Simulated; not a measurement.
**Geometry relaxation, with input and output: InAs (part 1 of 2)**

InAs (F-43m, 2 atoms in the cell), computed with DFT PBEsol, scalar-relativistic, plane waves, PAW, no spin polarisation.

The structure derives from an entry of the Crystallography Open Database. It belongs to a series of runs on one base structure; here: relaxed at 5 GPa. Figures and captions count atoms from 1; the log counts them from 0 in places.

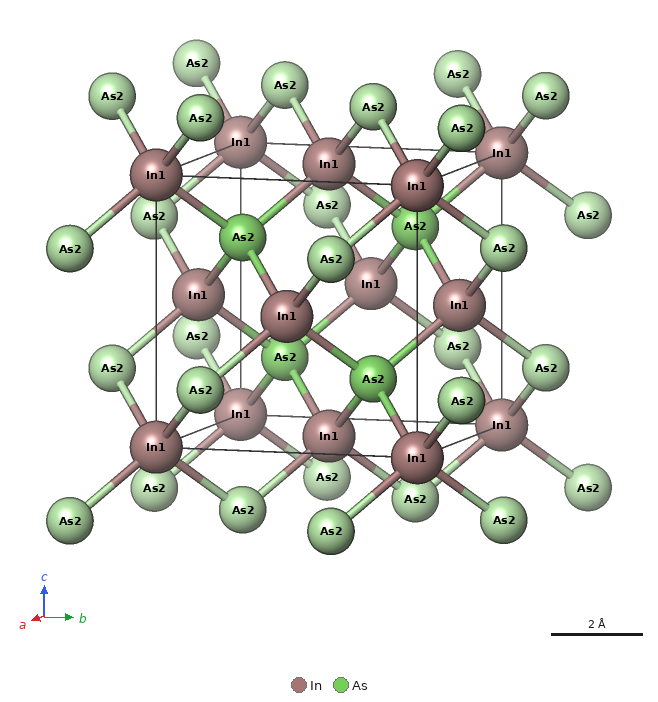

Fig. 1: The input geometry (ball-and-stick view of the cell 4 times as large as that of the calculation, set on its symmetry axes, seen slightly off an axis; neighbours outside the cell are drawn fainter; atoms are numbered from 1 in the order of the input). Near neighbours in the crystal (not all of them lie inside the picture): In has 4 As at 2.64 Å; As has 4 In at 2.64 Å.

The input:
```yaml
crystal:
  lattice:
    - [0.0, 3.0437329627, 3.0437329627]
    - [3.0437329627, 0.0, 3.0437329627]
    - [3.0437329627, 3.0437329627, 0.0]
  atoms:
    - { symbol: In, position: [0.0, 0.0, 0.0] }
    - { symbol: As, position: [0.75, 0.75, 0.75] }
basis:
  ecutwfc: 420
kpoints:
  mp_grid: { grid: [12, 12, 12] }
hamiltonian:
  xc: pbesol
scf:
  occupations: { method: fermi_dirac, width: 0.15 }
output:
  forces: true
  stress: true
  eigenvalues: true
  write_density: true
  write_potential: true
  elf: true
  volumetric_format: npy
relax:
  adjacent_minimum: "off"
  f_tol: 0.001
  max_steps: 60
  cell: { stress_tol: 0.02, p_target: 5.0 }
```

Run on 1 thread of AMD EPYC (Zen 3), 32 GiB of memory available, shared host.

Run as:
```bash
dft run input.yaml --threads 1 --pin off --max-ram 3072MiB --backend cpu --events-out ev --progress --plain --runs-dir out
```

Output:
```
Engine: dft, x86_64-unknown-linux-gnu
Pseudopotentials: kind: paw
Pseudopotential: In, paw, valence charge 13, recommended cutoff 420 eV (normal), In.paw
Pseudopotential: As, paw, valence charge 15, recommended cutoff 420 eV (normal), As.paw
Functional definition: PBEsol
  exchange = pbesol_x
  correlation = pbesol_c
Crystal: 2 atoms, lattice volume = 56.396 Å³
Basis set: ecut = 420 eV, 1067 PW (Γ), exchange–correlation on 60×60×60 points (8 copies of the dense FFT grid, shifted against one another)
Bands: 18, of which v1, the nominal top of the filled ones, is band 14 counted from 1 (13 counted from 0)
Symmetry: 24 space group operations
Space group: F-43m (ITA 216), of the structure as read, at distance tolerance 3.8e-5 Å
k-points: 72 of 1728 (time reversal used)
Non-local potential: In, projectors of the file, l = 0: 2, l = 1: 2, l = 2: 2, l = 3: 2
Non-local potential: As, projectors of the file, l = 0: 2, l = 1: 2, l = 2: 3, l = 3: 1
PAW form: soft (Blöchl's): semilocal exchange-correlation on the pseudo side does not see the compensation charge
PAW frozen core: In, regenerated for the run's functional, and the local potential with it (the file was generated under x = pbe(κ = 0.804, μ = 0.2195149727645171), c = pbe(β = 0.06672455060314922))
PAW frozen core: As, regenerated for the run's functional, and the local potential with it (the file was generated under x = pbe(κ = 0.804, μ = 0.2195149727645171), c = pbe(β = 0.06672455060314922))
PAW one-centre angular grid: In, 590 points (default); XC on 64 Gauss nodes
PAW one-centre angular grid: As, 590 points (default); XC on 64 Gauss nodes
Initial density: superposition of atomic densities (neutral atoms: chi_scale 0, normalization atom), corrected by the library's trained network
Initial wavefunctions: pseudopotential atomic-orbital guess
Functional: x = pbesol(κ = 0.804, μ = 0.12345679012345678), c = pbesol(β = 0.046)
SCF iter   1: F=—  HF=-10338.837351 eV  |F-HF|=—  |Δ(HF+E_count)|=         —  Δρ=4.49e-3  dr2=1.99e-2  ethr=1.77e-3  ⟨swp⟩=5.2  Hψ=6139  notcnv=0
preconditioner: auto → none  [insulator: Δε(μ)=0.691 eV  Ē_g=14.539 eV  σ=0.150 eV  W_gap=0.82  n_scr=14 (ndim 8)  ℏωp=21.0 eV  f_vac=0.112  D(μ)=0.04/eV (n_scr^D=0)  ε∞_Penn≈3.1]
SCF iter   2: F=—  HF=-10338.829834 eV  |F-HF|=—  |Δ(HF+E_count)|=   7.52e-3  Δρ=1.51e-3  dr2=1.13e-3  ethr=7.11e-5  ⟨swp⟩=2.0  Hψ=2129  notcnv=0
SCF iter   3: F=—  HF=-10338.829646 eV  |F-HF|=—  |Δ(HF+E_count)|=   1.88e-4  Δρ=4.98e-4  dr2=1.54e-4  ethr=4.02e-6  ⟨swp⟩=2.0  Hψ=2305  notcnv=0
SCF iter   4: F=—  HF=-10338.829677 eV  |F-HF|=—  |Δ(HF+E_count)|=   3.06e-5  Δρ=2.10e-4  dr2=1.60e-5  ethr=5.51e-7  ⟨swp⟩=2.0  Hψ=1563  notcnv=0
SCF iter   5: F=—  HF=-10338.829690 eV  |F-HF|=—  |Δ(HF+E_count)|=   1.32e-5  Δρ=1.88e-5  dr2=1.32e-7  ethr=5.70e-8  ⟨swp⟩=2.0  Hψ=1587  notcnv=0
SCF iter   6: F=-10338.829690 eV  HF=-10338.829690 eV  |F-HF|=3.24e-8  |Δ(HF+E_count)|=   4.31e-8  Δρ=7.64e-6  dr2=2.14e-8  ethr=3.57e-10  ⟨swp⟩=9.4  Hψ=9583  notcnv=0
SCF 1 converged in 6 iterations: F = -10338.829690 eV  dr2 = 2.14e-8
  greatest PAW one-centre occupation: 0.999 electrons in one spin orbital (limit 2), on the As atom at site 1 (counted from 0), in its partial waves of l = 2
relax step   1: F+E_penalty+E_count = -10338.82969003 eV  Δ(F+E_penalty+E_count) = +0.000e0 eV  max|allowed force component| = 1.295e-16 eV/Å  Δτ_max = 0.0000 Å  P = +0.004 GPa  Ω = 56.396 Å³  (6 SCF iters, dr2 threshold 1.00e-7 eV, accepted)
Crystal: 2 atoms, lattice volume = 49.755 Å³
Basis set: ecut = 420 eV, 941 PW (Γ), exchange–correlation on 60×60×60 points (8 copies of the dense FFT grid, shifted against one another)
Initial density: handed on by an earlier stage of this run
Initial wavefunctions: those handed on with the density
iter 1 solved again at ethr=4.77e-5 eV; its pass at ethr=3.10e-3 eV (dr2=1.34e-2 eV) is discarded
SCF iter   1: F=—  HF=-10338.660998 eV  |F-HF|=—  |Δ(HF+E_count)|=         —  Δρ=4.38e-3  dr2=1.34e-2  ethr=4.77e-5  ⟨swp⟩=1.2  Hψ=7610  notcnv=0
preconditioner: auto → none  [insulator: Δε(μ)=0.863 eV  Ē_g=15.135 eV  σ=0.150 eV  W_gap=0.78  n_scr=14 (ndim 8)  ℏωp=22.3 eV  f_vac=0.033  D(μ)=0.01/eV (n_scr^D=0)  ε∞_Penn≈3.2]
SCF iter   2: F=—  HF=-10338.658480 eV  |F-HF|=—  |Δ(HF+E_count)|=   2.52e-3  Δρ=1.87e-3  dr2=1.43e-3  ethr=4.77e-5  ⟨swp⟩=2.0  Hψ=1563  notcnv=0
SCF iter   3: F=—  HF=-10338.658572 eV  |F-HF|=—  |Δ(HF+E_count)|=   9.20e-5  Δρ=6.40e-4  dr2=2.07e-4  ethr=5.12e-6  ⟨swp⟩=2.4  Hψ=2263  notcnv=0
SCF iter   4: F=—  HF=-10338.658596 eV  |F-HF|=—  |Δ(HF+E_count)|=   2.43e-5  Δρ=1.41e-4  dr2=5.90e-6  ethr=7.41e-7  ⟨swp⟩=3.0  Hψ=2395  notcnv=0
SCF iter   5: F=—  HF=-10338.658601 eV  |F-HF|=—  |Δ(HF+E_count)|=   5.61e-6  Δρ=2.79e-5  dr2=2.26e-7  ethr=2.11e-8  ⟨swp⟩=3.0  Hψ=2035  notcnv=0
SCF iter   6: F=-10338.658602 eV  HF=-10338.658602 eV  |F-HF|=2.09e-8  |Δ(HF+E_count)|=   2.38e-7  Δρ=7.65e-6  dr2=2.60e-8  ethr=7.14e-10  ⟨swp⟩=9.5  Hψ=9633  notcnv=0
SCF 2 converged in 6 iterations: F = -10338.658602 eV  dr2 = 2.60e-8
relax step   2: F+E_penalty+E_count = -10338.65860166 eV  Δ(F+E_penalty+E_count) = +1.711e-1 eV  max|allowed force component| = 2.255e-17 eV/Å  Δτ_max = 0.0000 Å  P = +9.369 GPa  Ω = 49.755 Å³  energy of the carried Pulay correction = +1.315e-3 eV  (6 SCF iters, dr2 threshold 2.00e-7 eV, accepted)
Crystal: 2 atoms, lattice volume = 52.647 Å³
Basis set: ecut = 420 eV, 965 PW (Γ), exchange–correlation on 60×60×60 points (8 copies of the dense FFT grid, shifted against one another)
iter 1 solved again at ethr=1.15e-5 eV; its pass at ethr=3.10e-3 eV (dr2=3.23e-3 eV) is discarded
SCF iter   1: F=—  HF=-10338.781438 eV  |F-HF|=—  |Δ(HF+E_count)|=         —  Δρ=2.04e-3  dr2=3.23e-3  ethr=1.15e-5  ⟨swp⟩=2.0  Hψ=7790  notcnv=0
preconditioner: auto → none  [insulator: Δε(μ)=0.913 eV  Ē_g=14.879 eV  σ=0.150 eV  W_gap=0.91  n_scr=14 (ndim 8)  ℏωp=21.7 eV  f_vac=0.087  D(μ)=0.02/eV (n_scr^D=0)  ε∞_Penn≈3.1]
SCF iter   2: F=—  HF=-10338.780984 eV  |F-HF|=—  |Δ(HF+E_count)|=   4.55e-4  Δρ=8.88e-4  dr2=3.66e-4  ethr=1.15e-5  ⟨swp⟩=2.0  Hψ=1568  notcnv=0
SCF iter   3: F=—  HF=-10338.781029 eV  |F-HF|=—  |Δ(HF+E_count)|=   4.60e-5  Δρ=3.28e-4  dr2=6.11e-5  ethr=1.31e-6  ⟨swp⟩=2.1  Hψ=2264  notcnv=0
SCF iter   4: F=—  HF=-10338.781043 eV  |F-HF|=—  |Δ(HF+E_count)|=   1.33e-5  Δρ=6.30e-5  dr2=1.38e-6  ethr=2.18e-7  ⟨swp⟩=3.0  Hψ=2430  notcnv=0
SCF iter   5: F=-10338.781044 eV  HF=-10338.781044 eV  |F-HF|=6.38e-8  |Δ(HF+E_count)|=   1.28e-6  Δρ=1.37e-5  dr2=6.11e-8  ethr=7.14e-10  ⟨swp⟩=10.9  Hψ=9916  notcnv=0
SCF 3 converged in 5 iterations: F = -10338.781044 eV  dr2 = 6.11e-8
  Residual-converged pass: ⟨swp⟩=1.0  Hψ=1585  notcnv=0  max |occ|·‖R‖ = 7.0e-9 eV (tolerance 1.0e-8 eV)  dr2=6.11e-8  dr2_onsite=1.98e-8  max |Δocc| = 1.7e-10
relax step   3: F+E_penalty+E_count = -10338.78104411 eV  Δ(F+E_penalty+E_count) = -1.224e-1 eV  max|allowed force component| = 4.337e-17 eV/Å  Δτ_max = 0.0000 Å  P = +4.503 GPa  Ω = 52.647 Å³  energy of the carried Pulay correction = +7.227e-4 eV  (5 SCF iters, dr2 threshold 2.00e-7 eV, accepted)
Crystal: 2 atoms, lattice volume = 52.323 Å³
iter 1 solved again at ethr=1.60e-7 eV; its pass at ethr=3.10e-3 eV (dr2=4.47e-5 eV) is discarded
SCF iter   1: F=—  HF=-10338.771536 eV  |F-HF|=—  |Δ(HF+E_count)|=         —  Δρ=2.19e-4  dr2=3.57e-5  ethr=1.60e-7  ⟨swp⟩=2.9  Hψ=7221  notcnv=0
preconditioner: auto → none  [insulator: Δε(μ)=0.941 eV  Ē_g=14.900 eV  σ=0.150 eV  W_gap=0.91  n_scr=14 (ndim 8)  ℏωp=21.8 eV  f_vac=0.068  D(μ)=0.02/eV (n_scr^D=0)  ε∞_Penn≈3.1]
SCF iter   2: F=—  HF=-10338.771529 eV  |F-HF|=—  |Δ(HF+E_count)|=   7.06e-6  Δρ=9.31e-5  dr2=3.92e-6  ethr=1.28e-7  ⟨swp⟩=2.0  Hψ=1567  notcnv=0
SCF iter   3: F=—  HF=-10338.771529 eV  |F-HF|=—  |Δ(HF+E_count)|=   5.77e-8  Δρ=3.33e-5  dr2=6.17e-7  ethr=1.40e-8  ⟨swp⟩=2.0  Hψ=2271  notcnv=0
SCF iter   4: F=-10338.771529 eV  HF=-10338.771529 eV  |F-HF|=9.56e-9  |Δ(HF+E_count)|=   4.83e-8  Δρ=6.84e-6  dr2=1.52e-8  ethr=7.14e-10  ⟨swp⟩=9.3  Hψ=9563  notcnv=0
SCF 4 converged in 4 iterations: F = -10338.771529 eV  dr2 = 1.52e-8
relax step   4: F+E_penalty+E_count = -10338.77152878 eV  Δ(F+E_penalty+E_count) = +9.515e-3 eV  max|allowed force component| = 3.990e-17 eV/Å  Δτ_max = 0.0000 Å  P = +4.980 GPa  Ω = 52.323 Å³  energy of the carried Pulay correction = +7.874e-4 eV  (4 SCF iters, dr2 threshold 2.00e-7 eV, accepted)
Crystal: 2 atoms, lattice volume = 52.310 Å³
iter 1 solved again at ethr=3.96e-10 eV; its pass at ethr=3.10e-3 eV (dr2=1.11e-7 eV) is discarded
SCF iter   1: F=—  HF=-10338.771117 eV  |F-HF|=—  |Δ(HF+E_count)|=         —  Δρ=1.32e-5  dr2=9.21e-8  ethr=3.96e-10  ⟨swp⟩=2.2  Hψ=7152  notcnv=0
preconditioner: auto → none  [insulator: Δε(μ)=0.941 eV  Ē_g=14.901 eV  σ=0.150 eV  W_gap=0.91  n_scr=14 (ndim 8)  ℏωp=21.8 eV  f_vac=0.068  D(μ)=0.02/eV (n_scr^D=0)  ε∞_Penn≈3.1]
SCF iter   2: F=—  HF=-10338.771117 eV  |F-HF|=—  |Δ(HF+E_count)|=   3.05e-7  Δρ=6.61e-6  dr2=1.79e-8  ethr=3.29e-10  ⟨swp⟩=2.0  Hψ=1431  notcnv=0
SCF iter   3: F=—  HF=-10338.771117 eV  |F-HF|=—  |Δ(HF+E_count)|=   1.16e-8  Δρ=1.52e-6  dr2=2.18e-9  ethr=6.40e-11  ⟨swp⟩=2.6  Hψ=2245  notcnv=0
SCF iter   4: F=-10338.771117 eV  HF=-10338.771117 eV  |F-HF|=1.46e-11  |Δ(HF+E_count)|=  3.84e-10  Δρ=3.83e-7  dr2=5.69e-11  ethr=3.70e-12  ⟨swp⟩=7.0  Hψ=6276  notcnv=0
SCF 5 converged in 4 iterations: F = -10338.771117 eV  dr2 = 5.69e-11
relax step   5: F+E_penalty+E_count = -10338.77111712 eV  Δ(F+E_penalty+E_count) = +4.117e-4 eV  max|allowed force component| = 2.718e-17 eV/Å  Δτ_max = 0.0000 Å  P = +4.999 GPa  Ω = 52.310 Å³  energy of the carried Pulay correction = +7.901e-4 eV  (4 SCF iters, dr2 threshold 1.04e-9 eV, accepted)
Initial wavefunctions: pseudopotential atomic-orbital guess (no wavefunctions were taken with the density)
iter 1 solved again at ethr=2.96e-7 eV; its pass at ethr=3.10e-3 eV (dr2=8.28e-5 eV) is discarded
SCF iter   1: F=—  HF=-10338.770352 eV  |F-HF|=—  |Δ(HF+E_count)|=         —  Δρ=9.63e-5  dr2=9.00e-7  ethr=2.96e-7  ⟨swp⟩=2.0  Hψ=9175  notcnv=0
SCF iter   2: F=—  HF=-10338.770350 eV  |F-HF|=—  |Δ(HF+E_count)|=   2.29e-6  Δρ=4.51e-5  dr2=2.26e-7  ethr=3.21e-9  ⟨swp⟩=2.1  Hψ=2105  notcnv=0
SCF iter   3: F=—  HF=-10338.770350 eV  |F-HF|=—  |Δ(HF+E_count)|=   1.12e-7  Δρ=1.21e-5  dr2=1.29e-8  ethr=8.09e-10  ⟨swp⟩=2.1  Hψ=1571  notcnv=0
SCF iter   4: F=—  HF=-10338.770350 eV  |F-HF|=—  |Δ(HF+E_count)|=   1.12e-8  Δρ=1.25e-6  dr2=2.87e-10  ethr=4.62e-11  ⟨swp⟩=2.0  Hψ=2159  notcnv=0
SCF iter   5: F=—  HF=-10338.770350 eV  |F-HF|=—  |Δ(HF+E_count)|=  1.35e-10  Δρ=1.65e-7  dr2=1.29e-11  ethr=1.03e-12  ⟨swp⟩=2.9  Hψ=2269  notcnv=0
SCF iter   6: F=-10338.770350 eV  HF=-10338.770350 eV  |F-HF|=3.64e-12  |Δ(HF+E_count)|=    0.00e0  Δρ=5.24e-8  dr2=2.26e-12  ethr=1.00e-12  ⟨swp⟩=5.9  Hψ=5104  notcnv=0
SCF 6 converged in 6 iterations: F = -10338.770350 eV  dr2 = 2.26e-12
relax step   6: F+E_penalty+E_count = -10338.77035014 eV  Δ(F+E_penalty+E_count) = +7.670e-4 eV  max|allowed force component| = 4.106e-17 eV/Å  Δτ_max = 0.0000 Å  P = +4.996 GPa  Ω = 52.310 Å³  stress off target by 4.18e-3 GPa  SCF on the basis re-selected at this cell (its energy is not comparable with the rows above)  (6 SCF iters)
```

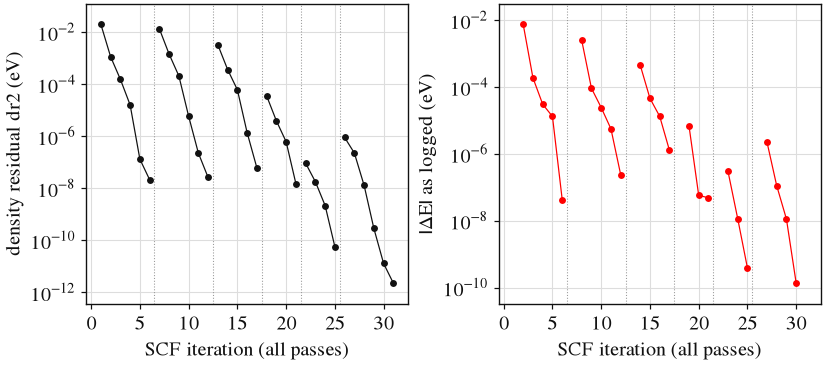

Fig. 2: Convergence of the self-consistent field: density residual dr2 and size of the energy change against the SCF iteration. The dotted lines part the SCF passes of the relaxation: geometry steps, rejected trials and re-solves on a re-selected basis. The 6 passes take 4 to 6 iterations each, 31 in all.

Run time: the PBEsol cell relaxation behind this (2 atoms in its input) took 44 s (wall time) on one thread of AMD EPYC 7R43 (Zen 3). The machine was shared with other jobs. The program was a development build.
